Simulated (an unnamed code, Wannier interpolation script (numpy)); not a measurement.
# LaBi: Hall response under strain, part 2 of 2

Aim: follow the Hall conductivities of LaBi as the cell is strained.

unnamed code; PBEsol, plane waves, spinors with spin–orbit coupling; Wannier interpolation.

So far, spin Hall conductivity: step 4 (sums over the zone) -272; step 7 (interpolation on dense meshes) -139.

The database entry behind the starting cell differs from later determinations by our own check (about 0.2 % short), so it need not match the best structure at ambient conditions.

## (8) SCF on spinors, the unnamed code

Level of this step: PBEsol plane-wave DFT on spinors with spin-orbit coupling, PAW potentials (unnamed code).

The cell is changed (volume strain +0.060, counted from the unstrained cell), and the chain is run anew.

The cell differs from the one that the last finished run ended in (a 4.599 → 4.733 Å, b 4.599 → 4.733 Å, α 59.0 → 60.0°, β 59.0 → 60.0°, γ 62.0 → 60.0°; other edges change by under 0.2 %).

File input.yaml:

```yaml
crystal:
  lattice:
    - [0.0, 3.34687909, 3.34687909]
    - [3.34687909, 0.0, 3.34687909]
    - [3.34687909, 3.34687909, 0.0]
  atoms:
    - { symbol: La, position: [0.0, 0.0, 0.0] }
    - { symbol: Bi, position: [0.5, 0.5, 0.5] }
kpoints:
  mp_grid: { grid: [6, 6, 6] }
  band_path:
    path:
      - [0.0, 0.0, 0.0]
      - [0.5, 0.0, 0.5]
      - [0.625, 0.25, 0.625]
      - [0.375, 0.375, 0.75]
      - [0.0, 0.0, 0.0]
      - [0.5, 0.5, 0.5]
    npoints: 15
scf:
  occupations: { method: fermi_dirac, width: 0.05 }
  n_extra_bands: 34
  max_iter: 120
hamiltonian:
  xc: pbesol
magnetization:
  noncollinear: true
  spin_orbit: true
output:
  write_bands: true
  eigenvalues: true
checkpoint:
  write: ck
```

Started as:

```sh
$ dft run input.yaml --threads 2 --pin off --max-ram 5120MiB --backend cpu --events-out ev --progress --plain --runs-dir out
```

Numbers of over 12 decimals in the logs are rounded to 6 here.

Log:

```text
[...]
Crystal: 2 atoms, lattice volume = 74.981 Å³
Basis set: ecut = 420 eV, 1459 PW (Γ)
Bands: 60, of which v1, the nominal top of the filled ones, is band 26 counted from 1 (25 counted from 0)
Symmetry: 48 space group operations + 48 with time reversal
[...]
k-points: 16 of 216
Projection manifold: j_resolved (fully-relativistic pseudo-atomic orbitals)
[...]
k-point 0: bands = [... 22 lower, 9.9958, 9.9958, 9.9958, 9.9958, 10.5486, 10.5486, 10.5486, 10.5486, ... 30 higher]
  k-point 1: bands = [... 22 lower, 8.8853, 8.8853, 9.2820, 9.2820, 10.5502, 10.5502, 10.7678, 10.7678, ... 30 higher]
  k-point 2: bands = [... 22 lower, 7.8479, 7.8479, 8.4703, 8.4703, 10.7110, 10.7110, 10.9669, 10.9669, ... 30 higher]
  k-point 15: bands = [... 22 lower, 8.1429, 8.1429, 8.4347, 8.4347, 10.4168, 10.4168, 10.9676, 10.9676, ... 30 higher]
[key lines of the parts left out:]
SCF converged after 8 iterations
Magnetization: |M| = 0.0000 μB,  M = (+0.0000, +0.0000, +0.0000) μB
Free energy (F): -18451.461932 eV
Fermi energy:    9.560015 eV
```

It took 25 s on 2 threads of Arm Neoverse V2, shared host; peak memory 0.66 GiB.

Numbers from this step:

| Item | Value |
| --- | --- |
| Fermi energy | 9.560 eV |

The run, held to time reversal, converged; its Fermi energy lies at 9.56 eV on this program's zero.

## (9) Overlaps and projections

The Wannier step is made anew for this run.

Trial orbitals: La 6s, La 6p, La 5d, La 4f, Bi 6s and Bi 6p (40 spinor functions). The windows are counted from the Fermi energy of the run before: outer to 23.0 eV above it, frozen to 3.0 eV.

input.yaml, the sections that differ from step 8:

```yaml
kpoints:
  mp_grid: { grid: [6, 6, 6] }
checkpoint:
  read: ck
output:
  wannier:
    kmesh: [4, 4, 4]
    projections:
      - { species: La, l: s, shell: 6 }
      - { species: La, l: p, shell: 6 }
      - { species: La, l: d, shell: 5 }
      - { species: La, l: f, shell: 4 }
      - { species: Bi, l: s, shell: 6 }
      - { species: Bi, l: p, shell: 6 }
    seedname: w
    disentanglement: { window: [-0.99, 32.56], frozen_window: [-0.99, 12.56] }
# crystal, scf, hamiltonian, magnetization: as in step 8
```

Log:

```text
[...]
Crystal: 2 atoms, lattice volume = 74.981 Å³
Basis set: ecut = 420 eV, 1459 PW (Γ)
Bands: 60, of which v1, the nominal top of the filled ones, is band 26 counted from 1 (25 counted from 0)
Symmetry: 48 space group operations + 48 with time reversal
[...]
k-points: 16 of 216
Projection manifold: j_resolved (fully-relativistic pseudo-atomic orbitals)
[...]
k-point 0: bands = [... 22 lower, 9.9958, 9.9958, 9.9958, 9.9958, 10.5486, 10.5486, 10.5486, 10.5486, ... 30 higher]
  k-point 1: bands = [... 22 lower, 8.8853, 8.8853, 9.2820, 9.2820, 10.5502, 10.5502, 10.7678, 10.7678, ... 30 higher]
  k-point 2: bands = [... 22 lower, 7.8479, 7.8479, 8.4703, 8.4703, 10.7110, 10.7110, 10.9669, 10.9669, ... 30 higher]
  k-point 15: bands = [... 22 lower, 8.1429, 8.1429, 8.4347, 8.4347, 10.4168, 10.4168, 10.9676, 10.9676, ... 30 higher]
[key lines of the parts left out:]
SCF converged after 3 iterations
Magnetization: |M| = 0.0000 μB,  M = (+0.0000, +0.0000, +0.0000) μB
Free energy (F): -18451.461932 eV
Fermi energy:    9.560002 eV
```

Elapsed: 55 s, on 2 threads; peak memory 1.1 GiB; 1.8 min of CPU time.

The run warns that some states missed the solver's threshold; the test on the path below shows whether that reached the model.

The run wrote the overlaps, projections and energies for the next step.

## (10) Interpolation on dense meshes

The script again builds its own model from the overlaps and sums it.

File berry.in:

```
seed = w
model = projections
fermi_energy = 9.56001
temperature = 300
threads = 2
electrons = 8
meshes = 20 20 20  44 44 44  64 64 64
reduce_mesh = true
outer_window = -0.99 32.08
frozen_window = -0.99 12.56
subspace_iterations = 15
spread_steps = 150
start = atomic
l_leaves_out = 2  # p shells of the metals
broadening = 0.1
bands_file = bands.tsv
path = 0 0 0  0.5 0 0.5  0.625 0.25 0.625  0.375 0.375 0.75  0 0 0  0.5 0.5 0.5
check_window = 1.5
```

Started as:

```sh
$ python berry.py berry.in
```

Log:

```text
Wannier interpolation of Berry-phase quantities

 bands 94, functions 40, k-points 64 (4 4 4), neighbours 8
 states in the outer window: 66 to 74; frozen: 26 to 34
 subspace: Omega_I = 46.5763 A^2 after 15 iterations; least singular value of the projections 1.23e-01; spread descent 23 steps; share on the trial orbitals 0.9871
 total spread 79.3249 A^2
   n      centre (A)                     spread (A^2)
   1    0.0000    0.0000    0.0000     3.6172
   2    0.0000    0.0000    0.0000     3.6172
   3    0.0000    0.0000    0.0000     4.0292
   4    0.0000    0.0000    0.0000     4.0292
   5    0.0000    0.0000    0.0000     4.0293
   6    0.0000    0.0000    0.0000     4.0293
[...]
sums are averaged over 96 operations of the point group (48 with time reversal)
 Fermi level of the model for 8 electrons at 300 K: 9.6142 eV (+54 meV from the typed one)

 bands on the path within 1.5 eV of the Fermi level: miss against the run's own, r.m.s. 9.3 meV, largest 44 meV (1474 levels)
 model ready after 10 s

 anomalous Hall conductivity at the Fermi level (S/cm)
   mesh            T = 0: yz          zx          xy    |  T: yz          zx          xy       seconds   points summed
   20   20   20          0.0         0.0         0.0  |         0.0         0.0         0.0      13.1      8000
   44   44   44          0.0         0.0         0.0  |         0.0         0.0         0.0       6.2      3584
   64   64   64          0.0         0.0         0.0  |         0.0         0.0         0.0      15.8      9280
 mesh 20 20 20: spin Hall z:xy x:yz y:zx    -183.9    -183.9    -183.9; orbital     340.4     340.4     340.4; Nernst   0.000   0.000   0.000
 mesh 44 44 44: spin Hall z:xy x:yz y:zx    -181.6    -181.6    -181.6; orbital     339.4     339.4     339.4; Nernst   0.000   0.000   0.000
 mesh 64 64 64: spin Hall z:xy x:yz y:zx    -183.0    -183.0    -183.0; orbital     339.9     339.9     339.9; Nernst   0.000   0.000   0.000
 largest part removed by the averaging on the shifted mesh 20 20 20 (noise of model and mesh): ahc 0, shc 1, ohc 3

 at the Fermi level, T = 300 K: states below 8.000, density of states 0.498 /eV a cell
[...]
plasma energies xx yy zz (eV):    1.680    1.680    1.680
[...]
spin Hall conductivity ((hbar/e) S/cm); rows current, columns field
   x         0.0        0.0        0.0
             0.0        0.0     -183.0
             0.0      183.0        0.0
   y         0.0        0.0      183.0
             0.0        0.0        0.0
          -183.0        0.0        0.0
   z         0.0     -183.0        0.0
           183.0        0.0        0.0
             0.0        0.0        0.0
 orbital (atom-centred) Hall conductivity ((hbar/e) S/cm); rows current, columns field
   x         0.0        0.0        0.0
             0.0        0.0      339.9
             0.0     -339.9        0.0
   y         0.0        0.0     -339.9
             0.0        0.0        0.0
           339.9        0.0        0.0
   z         0.0      339.9        0.0
          -339.9        0.0        0.0
             0.0        0.0        0.0
[...]
done after 45 s
```

Elapsed: 45 s, on 2 threads; peak memory 0.44 GiB; 82 s of CPU time.

Counting electrons on the dense mesh moves the Fermi energy by +54 meV from the typed one; the mesh and smearing of the self-consistent run and the miss of the model all enter. All sums of the script use the moved value.

The model follows the run's bands within 1.5 eV of the Fermi energy to 9.3 meV r.m.s. and 44 meV at worst, inside the 50 and 400 meV that were set as limits.

On the meshes from coarse to fine the spin Hall component z:xy at 300 K reads -184, -182 and -183 (hbar/e) S/cm. The last step changes it by under 1 %, so at the Fermi energy the sum has settled for this model.

## (11) The runs together

```
                 run  spin Hall conductivity ((hbar/e) S/cm)  miss along the path near the Fermi energy, r.m.s. (eV)  core-minutes
          unstrained                                    -272                                                  0.0109           2.7
 axial strain -0.040                                    -139                                                  0.0123           3.9
volume strain +0.060                                    -183                                                 0.00932           4.2
```

The runs together, line z:xy. Table of spin Hall conductivity, z:xy by shift of the Fermi energy, zero at the neutral filling; values in (hbar/e) S/cm:

```
shift of the Fermi energy (eV)  unstrained  axial strain -0.040  volume strain +0.060
                         -1.50         657                  678                   587
                         -1.25         575                  540                   620
                         -1.00         324                  283                   375
                         -0.75        96.3                 73.1                   160
                         -0.50        -171                 -159                 -52.8
                         -0.25        -398                 -219                  -303
                          0.00        -272                 -139                  -183
                          0.25        -146                 -129                  -119
                          0.50        -149                 -122                  -135
                          0.75        -146                 -128                  -147
                          1.00        -207                 -225                  -246
                          1.25        -347                 -321                  -556
                          1.50        -826                 -865                 -1349
```

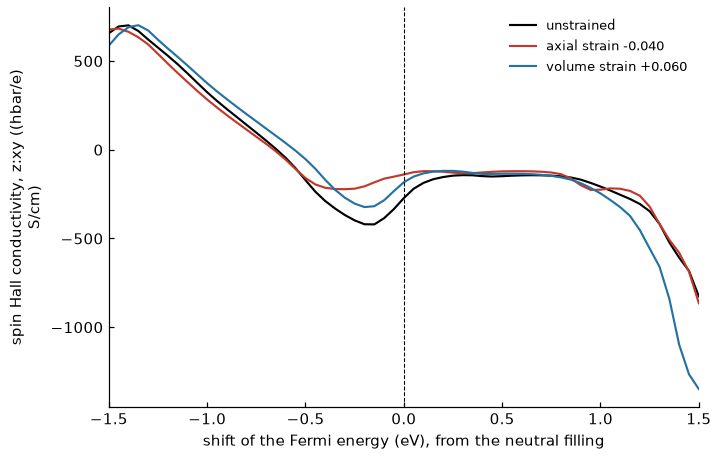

Spin Hall conductivity, z:xy, plotted against shift of the Fermi energy.

The three components z:xy, x:yz and y:zx, in (ħ/e) S/cm:

```
                 run  z:xy  x:yz  y:zx
          unstrained  -272  -272  -272
 axial strain -0.040  -139  -449  -432
volume strain +0.060  -183  -183  -183
```

## (12) Summary of results

* spin Hall conductivity z:xy, unstrained: -272 (hbar/e) S/cm
* spin Hall conductivity z:xy, axial strain -0.040: -139 (hbar/e) S/cm
* spin Hall conductivity z:xy, volume strain +0.060: -183 (hbar/e) S/cm

In words: The component that moves most, x:yz, spans -449 to -183 (ħ/e) S/cm over the 3 runs whose values stand, and z:xy spans -272 to -139. Atoms moved with the cell and were not relaxed. The key l_leaves_out is set in some of the runs alone, so the orbital Hall values in their logs rest on different operators. Some of the Wannier steps also ran the program's own minimisation, which adds to their cost and isn't used in the sums. Axial strain changes the main axis by the stated share at fixed volume. Only the intrinsic part is computed; wherever there are carriers, scattering adds side-jump and skew parts of either sign.

[Logs and program files are shortened in this print: banners, set-up blocks, solver, clock and traceback lines can be left out without a mark of their own.]

[Logs are printed without paths, hosts, clocks, repeated set-up lines and the standing remarks that a program may print on its own settings, such as how far it seeks lower states.]

[Hosts, paths, dates, database ids (printed as entryN), source tags and the programs' standing remarks are cut or masked in the printed files.]

[Where a cell is said to come from a database of computed structures, the database is the Materials Project.]

[Lattice constants of own cells that a recipe calls measured were typed without a cited source.]
